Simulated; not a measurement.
# Al$_{2}$O$_{3}$: 6 runs along one coordinate

System: Al$_{2}$O$_{3}$ (10 atoms in the cell).
Method: DFT PBE, scalar-relativistic, plane waves, PAW, PAW set soft_1, no spin polarisation.

The 6 runs differ only in the geometry, by a strain of the cell at fixed fractional positions. Against run 4, the strain is εzz = η. The structure derives from a Materials Project entry.

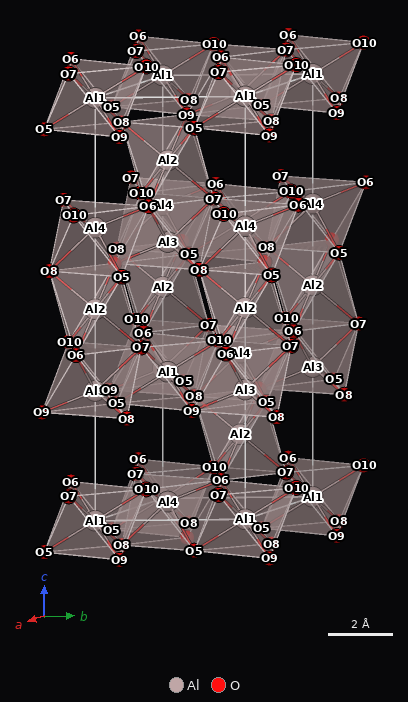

Figure 1. The structure of run 4 (polyhedral view of the cell 3 times as large as that of the calculation, set on its symmetry axes, seen slightly off an axis; polyhedra are completed across the faces of the cell; atoms are numbered from 1 in the order of the input). An atom can appear more than once, as a periodic image.

### Input of run 4
```yaml
crystal:
  lattice:
    - [2.3759, 1.3717265046, 4.5234985771]
    - [-2.3759, 1.3717265046, 4.5234985771]
    - [0.0, -2.7434530091, 4.5234985771]
  atoms:
    - { symbol: Al, position: [0.0, 0.0, 0.0] }
    - { symbol: Al, position: [0.5, 0.5, 0.5] }
    - { symbol: Al, position: [0.6930720587, 0.6930720587, 0.6930720587] }
    - { symbol: Al, position: [0.3069279413, 0.3069279413, 0.3069279413] }
    - { symbol: O, position: [0.3962553302, 0.1076563051, 0.7204101165] }
    - { symbol: O, position: [0.8923436949, 0.2795898835, 0.6037446698] }
    - { symbol: O, position: [0.2795898835, 0.6037446698, 0.8923436949] }
    - { symbol: O, position: [0.7204101165, 0.3962553302, 0.1076563051] }
    - { symbol: O, position: [0.1076563051, 0.7204101165, 0.3962553302] }
    - { symbol: O, position: [0.6037446698, 0.8923436949, 0.2795898835] }
basis:
  ecutwfc: 520.0
kpoints:
  mp_grid: { grid: [6, 6, 6] }
hamiltonian:
  xc: pbe
  pseudopotentials: { kind: paw, paw: { folder: soft_1 } }
scf:
  occupations: { method: gaussian, width: 0.05 }
output:
  forces: true
  stress: true
  eigenvalues: true
```

Command:
```bash
dft run input.yaml --threads 2 --pin off --max-ram 4096MiB --backend cpu --events-out ev --progress --plain --runs-dir out
```

Run 5 differs from it as follows:
```diff
-    - [2.3759, 1.3717265046, 4.5234985771]
-    - [-2.3759, 1.3717265046, 4.5234985771]
-    - [0.0, -2.7434530091, 4.5234985771]
+    - [2.3759, 1.3717265046, 4.7044333333]
+    - [-2.3759, 1.3717265046, 4.7044333333]
+    - [0.0, -2.7434530091, 4.7044333333]
```

### Results, with one run withheld

| run | strain parameter η (%) | free energy per atom, from the lowest run given (meV) | pressure (GPa) | gap on the mesh (eV) |
| --- | --- | --- | --- | --- |
| 1 | −12.0003 | 241.68 | 47.72 | 6.63 |
| 2 | −7.9997 | 106.90 | 32.40 | 6.62 |
| 3 | −3.9998 | 29.44 | 20.01 | 6.52 |
| 4 | 0.0000 | 0.00 | 9.97 | 6.12 |
| 5 | 3.9999 | ? | ? | ? |
| 6 | 7.9997 | 56.28 | −4.72 | 4.88 |

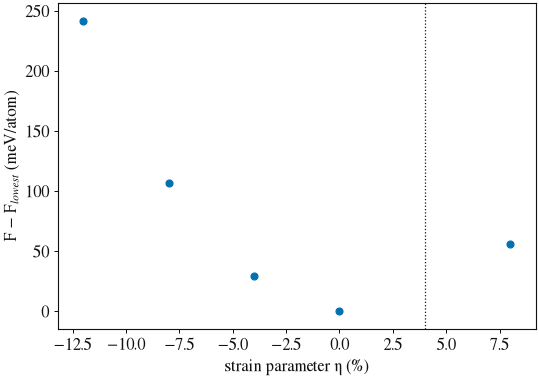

Figure 2. Free energy per atom of the runs given; the dotted line marks run 5.

Estimate the energy of run 5 from the others.

A cubic polynomial in the coordinate, fitted to the 5 runs given, misses them by at most 0.22 meV per atom. With x = η + 3.2000, it reads F = 19.755 − 10.642 x + 1.4734 x² − 0.020725 x³ (meV per atom). At run 5 it gives 11.78 meV per atom, and the run itself gives 11.04. The fit has its minimum at η = 0.7387 %. The fit misses that run by 0.74 meV per atom. The gap on the mesh goes, without turning, from 6.63 eV in run 1 to 4.88 eV in run 6; run 5 has 5.53 eV. These are gaps of this functional on this mesh, which can miss the band edges; they aren't the measured gap.

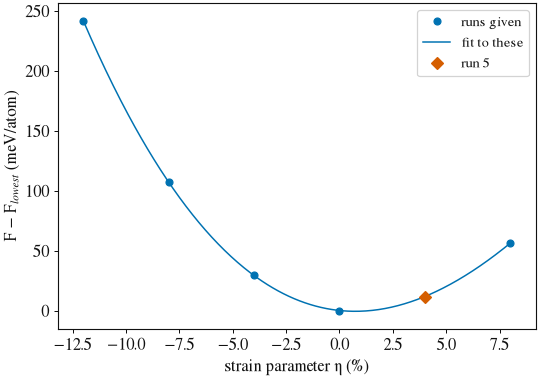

Figure 3. The fit and the withheld run.

### Output, shortened to warnings, some set-up lines, iterations and results (run 5)
```
Basis set: ecut = 520 eV, 2489 PW (Γ), exchange–correlation on 90×90×90 points (8 copies of the dense FFT grid, shifted against one another)
Symmetry: 6 space group operations
k-points: 40 of 216
Initial density: superposition of atomic densities (chi_scale 0.1, normalization cell, long waves kept (reshape's long-wave potential 0.02 eV rms))
[...]
SCF iter   1: F=—  HF=-5572.515572 eV  |F-HF|=—  |Δ(HF+E_count)|=         —  Δρ=1.23e-1  dr2=1.37e1  ethr=3.10e-3  ⟨swp⟩=7.2  Hψ=6893  notcnv=0  defer=12
SCF iter   2: F=—  HF=-5568.951509 eV  |F-HF|=—  |Δ(HF+E_count)|=    3.56e0  Δρ=4.23e-2  dr2=9.92e-1  ethr=3.10e-3  ⟨swp⟩=3.1  Hψ=3136  notcnv=0  defer=148
SCF iter   3: F=—  HF=-5568.791384 eV  |F-HF|=—  |Δ(HF+E_count)|=   1.60e-1  Δρ=2.09e-2  dr2=2.74e-1  ethr=2.07e-3  ⟨swp⟩=2.0  Hψ=1467  notcnv=0  defer=148
SCF iter   4: F=—  HF=-5568.777038 eV  |F-HF|=—  |Δ(HF+E_count)|=   1.43e-2  Δρ=1.93e-3  dr2=2.86e-3  ethr=5.71e-4  ⟨swp⟩=3.0  Hψ=2281  notcnv=0  defer=148
SCF iter   5: F=—  HF=-5568.780194 eV  |F-HF|=—  |Δ(HF+E_count)|=   3.16e-3  Δρ=4.60e-4  dr2=1.99e-4  ethr=5.96e-6  ⟨swp⟩=2.0  Hψ=2160  notcnv=0  defer=106
SCF iter   6: F=—  HF=-5568.780452 eV  |F-HF|=—  |Δ(HF+E_count)|=   2.57e-4  Δρ=1.06e-4  dr2=1.25e-5  ethr=4.15e-7  ⟨swp⟩=2.0  Hψ=2005  notcnv=0  defer=106
SCF iter   7: F=—  HF=-5568.780445 eV  |F-HF|=—  |Δ(HF+E_count)|=   6.21e-6  Δρ=2.62e-5  dr2=5.38e-7  ethr=2.60e-8  ⟨swp⟩=2.0  Hψ=2208  notcnv=0  defer=106
SCF iter   8: F=-5568.780446 eV  HF=-5568.780446 eV  |F-HF|=5.74e-9  |Δ(HF+E_count)|=   1.72e-7  Δρ=2.59e-6  dr2=4.96e-9  ethr=2.08e-10  ⟨swp⟩=12.7  Hψ=7645  notcnv=0
SCF 1 converged in 8 iterations: F = -5568.780446 eV  dr2 = 4.96e-9
SCF converged after 8 iterations
Free energy (F): -5568.780446 eV
Harris-Foulkes:  -5568.780446 eV  (|F-HF|=5.74e-9)
Internal energy: -5568.780446 eV  (E = F + TS)
E sigma→0 (E₀):  -5568.780446 eV
Fermi energy:    9.455529 eV
--- Per-component energies (eV) ---
  E_band       = 15.616260
  E_kinetic    = 1136.191088
  E_local      = -2176.926248  (includes V_loc(G=0)·N_el)
  E_nonlocal   = 350.936045
  E_hartree    = 831.294818
  E_xc         = -590.924489
  E_vxc        = -679.270977  (∫ρ·V_xc dr)
  E_paw        = -2857.092253  (= ΣΔE_a)
  E_vpaw       = -277.905944  (= ΣTr[D̂ρ^β])
  E_aug_tail   = 0.001284  (compensation charges beyond the density's cutoff)
  E_ewald      = -2262.260691
  E_smearing   = -0.000000  (= −TS)
  E_closure    = 0.000000  (closes the sum)
  Σ components = -5568.780446   (vs F -5568.780446, Δ=0.00e0)
--- Forces (eV/Å), atoms counted from 1 ---
  atom   1  Al     0.00000000     0.00000000    -0.00000000
  atom   2  Al     0.00000000     0.00000000     0.00000000
  atom   3  Al    -0.00000000    -0.00000000    -0.41526435
  atom   4  Al     0.00000000     0.00000000     0.41526435
  atom   5  O      0.03203438    -0.15387954    -0.24691159
  atom   6  O      0.14928078    -0.04919718     0.24691159
  atom   7  O     -0.11724640    -0.10468236     0.24691159
  atom   8  O      0.11724640     0.10468236    -0.24691159
  atom   9  O     -0.14928078     0.04919718    -0.24691159
  atom  10  O     -0.03203438     0.15387954     0.24691159
  max |Σ_I F_I| component: 5.55e-17 eV/Å
--- Stress (GPa, compression-positive) ---
        9.345129      -0.000003       0.000000
        0.000003       9.345129      -0.000000
        0.000000      -0.000000     -13.175054
  P = ⅓ Tr σ = 1.8384 GPa (18.384 kbar)
```

Timing: 6 timed runs behind this (PBE single point; inputs of 10 atoms) took 9.5 to 11 s of wall time each (median 10 s), on 2 threads of Arm Neoverse N1. The hosts were shared with other jobs. The program was a development build.
